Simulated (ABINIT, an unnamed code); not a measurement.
# RbCl (Pm-3m): the gap against temperature, part 3 of 4

How much does zero-point motion change the gap of RbCl (Pm-3m)?

ABINIT 10.8.3; DFT LDA, scalar-relativistic, plane waves, PseudoDojo norm-conserving pseudopotentials.

So far. Step 7 (Interpolated phonon bands): All branches are real along the path. Step 8 (Sums over the zone): At 300 K the heat capacity has reached 98 % of the Dulong-Petit value. The relaxed cell has a = 3.785 Å (conventional setting).

**9. Zone-centre analysis**

anaddb reads the merged derivatives, imposes the acoustic sum rule and charge neutrality, and adds the LO-TO term along chosen directions.

The input, anaddb.abi:

```
ddb_filepath "gamma_DDB"
output_file "anaddb.abo"
outdata_prefix "anaddb"
asr 1
chneut 1
enunit 2
eivec 1
nph1l 1
qph1l 0.0 0.0 0.0 1.0
dieflag 1
nph2l 3
qph2l 
    1.0 0.0 0.0 0.0
    0.0 0.0 1.0 0.0
    1.0 1.0 1.0 0.0
```

The input, mrgddb.in:

```
gamma_DDB
merged
2
dfpt_gammao_DS2_DDB
gso_DDB
```

Started as:

```
> mrgddb < mrgddb.in > mrgddb.log
> OMP_NUM_THREADS=1 anaddb anaddb.abi > anaddb.log
```

Numbers of over 12 decimals in the logs are rounded to 6 here.

anaddb.abo, the main output file:

```text
[banners, grids, parts of the stress and lines that vanish by symmetry left out]
-outvars_anaddb: echo values of input variables ----------------------

 Flags :
[...]
Dielectric Tensor and Effective Charges
[...]
Effective charge tensors after
[...]
Phonon wavevector (reduced coordinates) :  0.00000  0.00000  0.00000
 Phonon energies in Hartree :
[...]
Phonon energies in meV     :
-  0.000000E+00  0.000000E+00  0.000000E+00  1.488887E+01  1.488887E+01
-  1.488887E+01
 Phonon frequencies in cm-1    :
-  0.000000E+00  0.000000E+00  0.000000E+00  1.200868E+02  1.200868E+02
-  1.200868E+02
 Phonon frequencies in Thz     :
-  0.000000E+00  0.000000E+00  0.000000E+00  3.600113E+00  3.600113E+00
-  3.600113E+00
 Phonon energies in Kelvin  :
-  0.000000E+00  0.000000E+00  0.000000E+00  1.727782E+02  1.727782E+02
-  1.727782E+02
[...]
-  1  0.00000000E+00  0.00000000E+00  2.12995291E-03
-     0.00000000E+00  0.00000000E+00  0.00000000E+00
-  2  0.00000000E+00  0.00000000E+00  2.12995257E-03
-     0.00000000E+00  0.00000000E+00  0.00000000E+00
[...]
-  1  0.00000000E+00  2.12995291E-03  0.00000000E+00
-     0.00000000E+00  0.00000000E+00  0.00000000E+00
-  2  0.00000000E+00  2.12995257E-03  0.00000000E+00
-     0.00000000E+00  0.00000000E+00  0.00000000E+00
[...]
-  1  2.12995291E-03  0.00000000E+00  0.00000000E+00
-     0.00000000E+00  0.00000000E+00  0.00000000E+00
-  2  2.12995257E-03  0.00000000E+00  0.00000000E+00
-     0.00000000E+00  0.00000000E+00  0.00000000E+00
[...]
-  1  0.00000000E+00  0.00000000E+00  1.37180799E-03
-     0.00000000E+00  0.00000000E+00  0.00000000E+00
-  2  0.00000000E+00  0.00000000E+00 -3.30709452E-03
-     0.00000000E+00  0.00000000E+00  0.00000000E+00
[...]
-  1  0.00000000E+00  1.37180799E-03  0.00000000E+00
-     0.00000000E+00  0.00000000E+00  0.00000000E+00
-  2  0.00000000E+00 -3.30709452E-03  0.00000000E+00
-     0.00000000E+00  0.00000000E+00  0.00000000E+00
[...]
-  1  1.37180799E-03  0.00000000E+00  0.00000000E+00
-     0.00000000E+00  0.00000000E+00  0.00000000E+00
-  2 -3.30709452E-03  0.00000000E+00  0.00000000E+00
-     0.00000000E+00  0.00000000E+00  0.00000000E+00
[...]
-     1         -0.000000    -0.000000     0.000000     0.000000
-     2          0.000000     0.000000     0.000000     0.000000
-     3          0.000000     0.000000     0.000000     0.000000
-     4         -0.000000    -0.000000     1.614172     1.614172
-     5         -0.000000     1.614172     0.000000     1.614172
-     6          1.614172     0.000000     0.000000     1.614172
[...]
-   1     Real    0.0000E+00  0.0000E+00  0.0000E+00  0.0000E+00  0.0000E+00  0.0000E+00  0.0000E+00
[...]
-   2     Real    0.0000E+00  0.0000E+00  0.0000E+00  0.0000E+00  0.0000E+00  0.0000E+00  0.0000E+00
[...]
-   3     Real    0.0000E+00  0.0000E+00  0.0000E+00  0.0000E+00  0.0000E+00  0.0000E+00  0.0000E+00
[...]
-   4     Real    0.0000E+00  0.0000E+00  3.3400E-05  0.0000E+00  0.0000E+00  0.0000E+00  3.3400E-05
[...]
-   5     Real    0.0000E+00  3.3400E-05  0.0000E+00  0.0000E+00  0.0000E+00  0.0000E+00  3.3400E-05
[...]
-   6     Real    3.3400E-05  0.0000E+00  0.0000E+00  0.0000E+00  0.0000E+00  0.0000E+00  3.3400E-05
[...]
Phonon at Gamma, with non-analyticity in the
[...]
Phonon energies in Hartree :
[...]
Phonon energies in meV     :
-  0.000000E+00  0.000000E+00  0.000000E+00  1.488887E+01  1.488887E+01
-  2.266678E+01
 Phonon frequencies in cm-1    :
-  0.000000E+00  0.000000E+00  0.000000E+00  1.200868E+02  1.200868E+02
-  1.828199E+02
 Phonon frequencies in Thz     :
-  0.000000E+00  0.000000E+00  0.000000E+00  3.600113E+00  3.600113E+00
-  5.480803E+00
 Phonon energies in Kelvin  :
-  0.000000E+00  0.000000E+00  0.000000E+00  1.727782E+02  1.727782E+02
-  2.630370E+02
[...]
-  1  0.00000000E+00  0.00000000E+00  2.12995291E-03
-     0.00000000E+00  0.00000000E+00  0.00000000E+00
-  2  0.00000000E+00  0.00000000E+00  2.12995257E-03
-     0.00000000E+00  0.00000000E+00  0.00000000E+00
[...]
Phonon at Gamma, with non-analyticity in the
[...]
Phonon energies in Hartree :
[...]
Phonon energies in meV     :
-  0.000000E+00  0.000000E+00  0.000000E+00  1.488887E+01  1.488887E+01
-  2.266678E+01
 Phonon frequencies in cm-1    :
-  0.000000E+00  0.000000E+00  0.000000E+00  1.200868E+02  1.200868E+02
-  1.828199E+02
 Phonon frequencies in Thz     :
-  0.000000E+00  0.000000E+00  0.000000E+00  3.600113E+00  3.600113E+00
-  5.480803E+00
 Phonon energies in Kelvin  :
-  0.000000E+00  0.000000E+00  0.000000E+00  1.727782E+02  1.727782E+02
-  2.630370E+02
[...]
Phonon at Gamma, with non-analyticity in the
[...]
Phonon energies in Hartree :
[...]
Phonon energies in meV     :
-  0.000000E+00  0.000000E+00  0.000000E+00  1.488887E+01  1.488887E+01
-  2.266678E+01
 Phonon frequencies in cm-1    :
-  0.000000E+00  0.000000E+00  0.000000E+00  1.200868E+02  1.200868E+02
-  1.828199E+02
 Phonon frequencies in Thz     :
-  0.000000E+00  0.000000E+00  0.000000E+00  3.600113E+00  3.600113E+00
-  5.480803E+00
 Phonon energies in Kelvin  :
-  0.000000E+00  0.000000E+00  0.000000E+00  1.727782E+02  1.727782E+02
-  2.630370E+02
[...]
-  1  0.00000000E+00 -2.12995287E-03 -3.13605878E-07
-     0.00000000E+00  0.00000000E+00  0.00000000E+00
-  2  0.00000000E+00 -2.12995259E-03 -3.13670485E-07
-     0.00000000E+00  0.00000000E+00  0.00000000E+00
[...]
-  1  2.12995289E-03  0.00000000E+00  0.00000000E+00
-     0.00000000E+00  0.00000000E+00  0.00000000E+00
-  2  2.12995261E-03  0.00000000E+00  0.00000000E+00
-     0.00000000E+00  0.00000000E+00  0.00000000E+00
[...]
-  1  1.51251615E-04  8.85504148E-04 -1.03675576E-03
-     0.00000000E+00  0.00000000E+00  0.00000000E+00
-  2 -3.64630758E-04 -2.13473455E-03  2.49936531E-03
-     0.00000000E+00  0.00000000E+00  0.00000000E+00
[...]
-  1  1.10981728E-03 -6.85896380E-04 -4.23920897E-04
-     0.00000000E+00  0.00000000E+00  0.00000000E+00
-  2 -2.67549880E-03  1.65352890E-03  1.02196990E-03
-     0.00000000E+00  0.00000000E+00  0.00000000E+00
[...]
Direction                     Dielectric constant
[...]
0.00000   0.00000   1.00000      6.73643665
   1.00000   1.00000   1.00000      6.73643665
-
```

Read from the output:

```
mean static dielectric constant      : 6.736
highest mode moved by the LO-TO term : 182.8 cm⁻¹
```

No LO-TO term; unit eigenvectors of the mass-weighted matrix, from anaddb's displacements. Modes at Γ, with each element's share of the kinetic energy:

| mode | frequency (cm⁻¹) | symmetry | Rb % | Cl % |
| --- | --- | --- | --- | --- |
| 1 | 0.0 | acoustic | 71 | 29 |
| 2 | 0.0 | acoustic | 71 | 29 |
| 3 | 0.0 | acoustic | 71 | 29 |
| 4 | 120.1 | T1u | 29 | 71 |
| 5 | 120.1 | T1u | 29 | 71 |
| 6 | 120.1 | T1u | 29 | 71 |

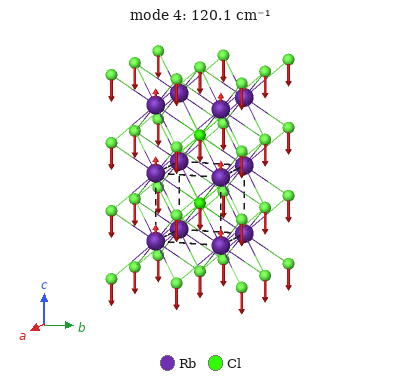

Displacement patterns of mode 4 at Γ; arrows are exaggerated. 1×1×2 cells are drawn. Some periodic images of atoms are drawn too.

Trace of the oscillator strength, degenerate modes summed. Lines of the infrared spectrum (strongest = 100):

| position (cm⁻¹) | lines merged | IR intensity, relative |
| --- | --- | --- |
| 120 | 3 | 100 |

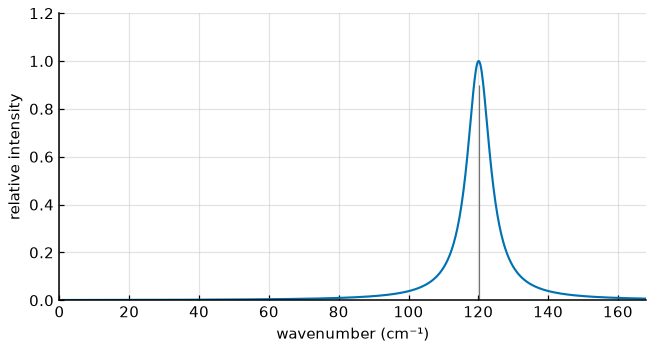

The infrared spectrum, broadened with Lorentzians of width 8 cm⁻¹; bars mark the lines.

Static dielectric tensor (ions relaxed, fixed cell):

```
6.74 0.00 0.00
0.00 6.74 0.00
0.00 0.00 6.74
```

**10. Levels on a dense mesh**

The self-energy needs states at k+q for every q of the fine mesh, and a few empty bands; the higher ones come from a Sternheimer equation.

The input, nscf.abi:

```
# bands on a dense mesh
iscf -2
getden_filepath "gso_DEN"
tolwfr 1.0d-16
nbdbuf 2
prtwf 1

# basis, mesh and filling
ecut 24.0
ngkpt 12 12 12
nshiftk 1
shiftk 0.0 0.0 0.0
istwfk *1
occopt 1
nband 16
nstep 100
diemac 9.0
prtebands 0
prtgsr 0
useylm 1

# cell and atoms
acell 3*1.0 Angstrom
rprim 
    3.785433447 0.0 0.0
    0.0 3.785433447 0.0
    0.0 0.0 3.785433447
ntypat 2
znucl 37 17
natom 2
typat 1 2
xred 
    0.0 0.0 0.0
    0.5 0.5 0.5
pp_dirpath "./pseudo"
pseudos "Rb.upf, Cl.upf"
```

Started as:

```
> OMP_NUM_THREADS=1 mpirun -n 2 abinit nscf.abi > nscf.log
```

nscf.abo, the main output file:

```text
[banners, grids, parts of the stress and lines that vanish by symmetry left out]
- input  file    -> nscf.abi
- output file    -> nscf.abo
- root for input  files -> nscfi
[...]
Symmetries : space group Pm -3 m (#221); Bravais cP (primitive cubic)
[...]
mpw =        2103          nfft =       32768          nkpt =          84
[...]
== DATASET  1 ==================================================================
[...]
cutoff_energies: {ecut:  24.0, pawecutdg:  -1.0, }
[...]
-outvars: echo values of variables after computation
            acell      1.8897261259E+00  1.8897261259E+00  1.8897261259E+00 Bohr
================================================================================
```

(Part 3 of 4 ends here.)

[Host names and launcher messages were left out of these logs when they were recorded.]

[Logs are printed without paths, hosts, clocks, repeated set-up lines and the standing remarks that a program may print on its own settings, such as how far it seeks lower states.]

[Hosts, paths, dates, database ids (printed as entryN), source tags and the programs' standing remarks are cut or masked in the printed files.]
